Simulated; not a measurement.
# Single-point calculation of ZrS2

ZrS2 (P-3m1, 3 atoms in the cell), computed with DFT, r2SCAN, PAW with the program's default frozen-core files, scalar-relativistic; levels at fixed fractional wave vectors of a strained or displaced cell, no spin polarisation.

The structure derives from a Materials Project entry. It belongs to a series of runs on one base structure; here: film at in-plane strain -0.01. Figures and captions count atoms from 1; the log counts them from 0 in places.

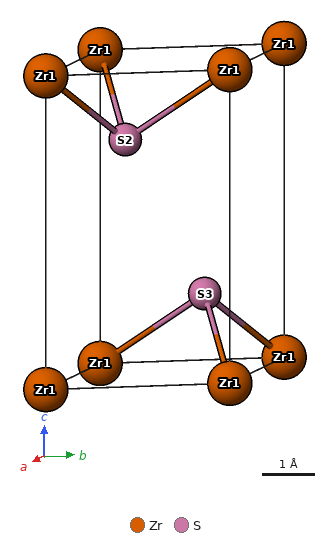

**Figure 1.** The structure as given in the input (ball-and-stick view of the cell of the calculation, seen slightly off an axis; atoms are numbered from 1 in the order of the input). Near neighbours in the crystal (not all of them lie inside the picture): Zr has 6 S at 2.56 Å; S has 3 Zr at 2.56 Å.

**Results in brief**

| quantity | value |
| --- | --- |
| outcome | converged |
| space group (tolerance 0.01 Å) | P-3m1 (164) |
| electrons treated | 24 |
| free energy | −6012.0383 eV |
| Fermi energy | 6.212 eV |
| gap on the k-point mesh | 1.33 eV |
| pressure | 1.11 GPa |
| largest force (length of the vector) | 0.001 eV/Å |
| hardware | 1 thread of Intel Xeon (Granite Rapids), 64 GiB of memory available, shared host |
| wall time | 4 s |
| peak memory | 0.54 GiB |

**Input file**
```yaml
crystal:
  lattice:
    - [3.65414243133, 0.0, 0.0]
    - [-1.82707121567, 3.16458017458, 0.0]
    - [0.0, 0.0, 6.12638407813]
  atoms:
    - { symbol: Zr, position: [0.0, 0.0, 0.0] }
    - { symbol: S, position: [0.666666666667, 0.333333333333, 0.762727213233] }
    - { symbol: S, position: [0.333333333333, 0.666666666667, 0.237272786767] }
kpoints:
  mp_grid: { grid: [8, 8, 4] }
scf:
  occupations: { method: fixed }
  convergence: { dr2_threshold: 1.0e-10 }
hamiltonian:
  xc: r2scan
  pseudopotentials: { kind: paw }
output:
  forces: true
  stress: true
  eigenstates:
    kpoints:
      - [0.0, 0.0, 0.0]
      - [0.5, -0.5, 0.5]
      - [0.0, 0.5, 0.5]
      - [0.5, 0.0, -0.5]
      - [0.0, 0.0, 0.5]
      - [-0.146594664, 0.073297286, 1.2e-08]
      - [-0.073297378, -0.073297286, 1.2e-08]
      - [-0.073297378, 0.146594664, -1.2e-08]
      - [-0.5, 0.0, 0.0]
      - [-0.5, 0.5, 0.0]
      - [0.0, -0.5, 0.0]
  eigenvalues: true
```

Launched with:
```bash
dft run input.yaml --threads 1 --pin off --max-ram 3072MiB --backend cpu --events-out ev --progress --plain --runs-dir out
```

**What the program printed**
```
Engine: dft, x86_64-unknown-linux-gnu
Pseudopotentials: kind: paw
Pseudopotential: Zr, paw, valence charge 12, recommended cutoff 500 eV (meta_gga), Zr.paw
Pseudopotential: S, paw, valence charge 6, recommended cutoff 500 eV (meta_gga), S.paw
Functional definition: r2SCAN
  parameter k0 = 0.174
  parameter k1 = 0.065
  parameter a1 = 4.9479
  exchange = r2scan_x(k0 = k0, k1 = k1, a1 = a1)
  correlation = r2scan_c
Crystal: 3 atoms, lattice volume = 70.844 Å³
Basis set: ecut = 500 eV, 1787 PW (Γ), exchange–correlation on 108×108×180 points (64 copies of the dense FFT grid, shifted against one another)
Bands: 16, of which v1, the nominal top of the filled ones, is band 12 counted from 1 (11 counted from 0)
Symmetry: 12 space group operations
Space group: P-3m1 (ITA 164), of the structure as read, at distance tolerance 4.1e-5 Å
k-points: 35 of 256
Non-local potential: Zr, projectors of the file, l = 0: 3, l = 1: 2, l = 2: 2, l = 3: 2
Non-local potential: S, projectors of the file, l = 0: 2, l = 1: 2, l = 2: 2
PAW form: soft (Blöchl's): semilocal exchange-correlation on the pseudo side does not see the compensation charge
PAW frozen core: Zr, regenerated for the run's functional (the file was generated under x = pbe(κ = 0.804, μ = 0.2195149727645171), c = pbe(β = 0.06672455060314922))
PAW frozen core: S, regenerated for the run's functional (the file was generated under x = pbe(κ = 0.804, μ = 0.2195149727645171), c = pbe(β = 0.06672455060314922))
PAW one-centre angular grid: Zr, 590 points (default); XC on 160 Gauss nodes
PAW one-centre angular grid: S, 302 points (default); XC on 160 Gauss nodes
Initial density: superposition of atomic densities (neutral atoms: chi_scale 0, normalization atom), corrected by the library's trained network
Initial wavefunctions: pseudopotential atomic-orbital guess
Functional: x = r2scan, c = r2scan; τ floored in thin density (d = 2e-4 eV/Å³)
SCF iter   1: F=—  HF=-6012.017112 eV  |F-HF|=—  |Δ(HF+E_count)|=         —  Δρ=7.37e-3  dr2=7.95e-2  dr2_τ=3.61e-2  ethr=1.77e-3  ⟨swp⟩=5.0  Hψ=2781  notcnv=0  defer=69
preconditioner: auto → Resta (q_TF=auto, 2.278 Å⁻¹)  ε∞=5.3  [insulator: Δε(μ)=1.426 eV  Ē_g=8.468 eV  n_scr=22 (ndim 8)  ℏωp=17.6 eV  f_vac=0.031  ε∞_Penn≈5.3]
SCF iter   2: F=—  HF=-6012.038571 eV  |F-HF|=—  |Δ(HF+E_count)|=   2.15e-2  Δρ=3.50e-3  dr2=8.60e-3  dr2_τ=1.39e-3  ethr=3.31e-4  ⟨swp⟩=2.9  Hψ=1309  notcnv=0  defer=69
SCF iter   3: F=—  HF=-6012.038229 eV  |F-HF|=—  |Δ(HF+E_count)|=   3.42e-4  Δρ=1.21e-3  dr2=8.32e-4  dr2_τ=4.29e-5  ethr=3.59e-5  ⟨swp⟩=2.4  Hψ=880  notcnv=0  defer=70
SCF iter   4: F=—  HF=-6012.038316 eV  |F-HF|=—  |Δ(HF+E_count)|=   8.66e-5  Δρ=1.59e-4  dr2=2.73e-5  dr2_τ=1.78e-6  ethr=3.47e-6  ⟨swp⟩=2.5  Hψ=890  notcnv=0  defer=70
SCF iter   5: F=—  HF=-6012.038328 eV  |F-HF|=—  |Δ(HF+E_count)|=   1.26e-5  Δρ=4.01e-5  dr2=1.40e-6  dr2_τ=4.61e-8  ethr=1.14e-7  ⟨swp⟩=2.4  Hψ=872  notcnv=0
SCF iter   6: F=—  HF=-6012.038328 eV  |F-HF|=—  |Δ(HF+E_count)|=   4.63e-7  Δρ=6.95e-6  dr2=5.39e-8  dr2_τ=2.92e-9  ethr=5.82e-9  ⟨swp⟩=2.1  Hψ=779  notcnv=0
SCF iter   7: F=—  HF=-6012.038328 eV  |F-HF|=—  |Δ(HF+E_count)|=   2.26e-8  Δρ=1.77e-6  dr2=3.79e-9  dr2_τ=2.69e-10  ethr=2.24e-10  ⟨swp⟩=2.0  Hψ=840  notcnv=0
SCF iter   8: F=—  HF=-6012.038328 eV  |F-HF|=—  |Δ(HF+E_count)|=  5.38e-10  Δρ=3.88e-7  dr2=1.49e-10  dr2_τ=5.00e-12  ethr=1.58e-11  ⟨swp⟩=2.3  Hψ=820  notcnv=0
SCF iter   9: F=-6012.038328 eV  HF=-6012.038328 eV  |F-HF|=8.19e-12  |Δ(HF+E_count)|=  1.39e-10  Δρ=7.94e-8  dr2=6.42e-12  dr2_τ=1.79e-13  ethr=1.00e-12  ⟨swp⟩=6.1  Hψ=2497  notcnv=0
SCF 1 converged in 9 iterations: F = -6012.038328 eV  dr2 = 6.42e-12
  greatest PAW one-centre occupation: 0.989 electrons in one spin orbital (limit 2), on the Zr atom at site 0 (counted from 0), in its partial waves of l = 1
NSCF: frozen V_eff on 11 k-points
SCF converged after 9 iterations
Free energy (F): -6012.038328 eV
Harris-Foulkes:  -6012.038328 eV  (|F-HF|=8.19e-12)
Internal energy: -6012.038328 eV  (E = F + TS)
E sigma→0 (E₀):  -6012.038328 eV
Fermi energy:    6.212357 eV
--- Per-component energies (eV) ---
  E_band       = -194.528920
  E_kinetic    = 545.696617
  E_local      = -1401.619865  (includes V_loc(G=0)·N_el)
  E_nonlocal   = 133.552113
  E_hartree    = 498.836330
  E_xc         = -340.356819
  E_vxc        = -401.318314  (∫ρ·V_xc dr)
  E_paw        = -4189.009530  (= ΣΔE_a)
  E_vpaw       = -89.745218  (= ΣTr[D̂ρ^β])
  E_aug_tail   = 0.000013  (compensation charges beyond the density's cutoff)
  E_vtau       = 21.233083  (kinetic-family band-sum trace: ∫τ·v_τ [+ j·A + Jᵃ·Aᵃ] dr)
  E_ewald      = -1258.752910
  E_core_change = -0.384275  (= ΣΔE_core)
  E_smearing   = -0.000000  (= −TS)
  E_closure    = 0.000000  (closes the sum)
  Σ components = -6012.038328   (vs F -6012.038328, Δ=0.00e0)
--- Forces (eV/Å), atoms counted from 1 ---
  atom   1  Zr     0.00000000    -0.00000000     0.00000000
  atom   2  S     -0.00000000     0.00000000     0.00071893
  atom   3  S      0.00000000    -0.00000000    -0.00071893
  max |Σ_I F_I| component: 1.85e-17 eV/Å
--- Stress (GPa, compression-positive) ---
        1.668372      -0.000000      -0.000000
       -0.000000       1.668372      -0.000000
       -0.000000      -0.000000      -0.012421
  P = ⅓ Tr σ = 1.1081 GPa (11.081 kbar)
--- Band table (eV; the first three rows and the last of 35) ---
  k-point 0: bands = ["-44.3130", "-21.6686", "-21.5104", "-21.5104", "-6.8829", "-5.4532", "1.9366", "3.4411", "3.4411", "6.1284", "6.2120", "6.2120", "8.2115", "8.2115", "9.0119", "11.6451"]
  k-point 1: bands = ["-44.3130", "-21.6688", "-21.5104", "-21.5104", "-6.8038", "-5.5799", "2.2971", "3.4533", "3.4533", "5.4146", "6.1679", "6.1679", "8.2004", "8.2004", "9.2717", "11.7725"]
  k-point 2: bands = ["-44.3130", "-21.6690", "-21.5104", "-21.5104", "-6.7069", "-5.7229", "2.8227", "3.4658", "3.4658", "4.6257", "6.1246", "6.1246", "8.1892", "8.1892", "9.4311", "11.9065"]
  k-point 34: bands = ["-44.2896", "-21.7398", "-21.6617", "-21.5959", "-5.7005", "-5.4903", "2.4814", "2.8170", "3.5404", "4.1075", "4.3267", "4.7785", "8.7379", "9.6787", "9.8044", "11.7525"]
```

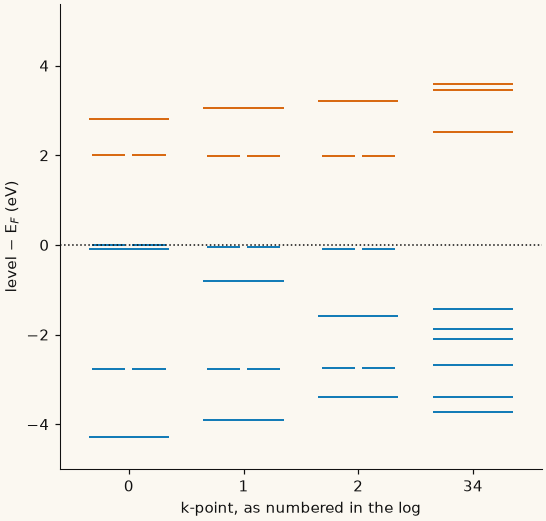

**Figure 2.** Kohn–Sham levels near the Fermi level (dotted) at the few k-points that the log prints; levels within 0.02 eV of each other stand side by side. Among these points the highest filled and lowest empty levels are 1.98 eV apart; the gap on the full mesh, 1.33 eV, has an edge at a point that isn't printed.
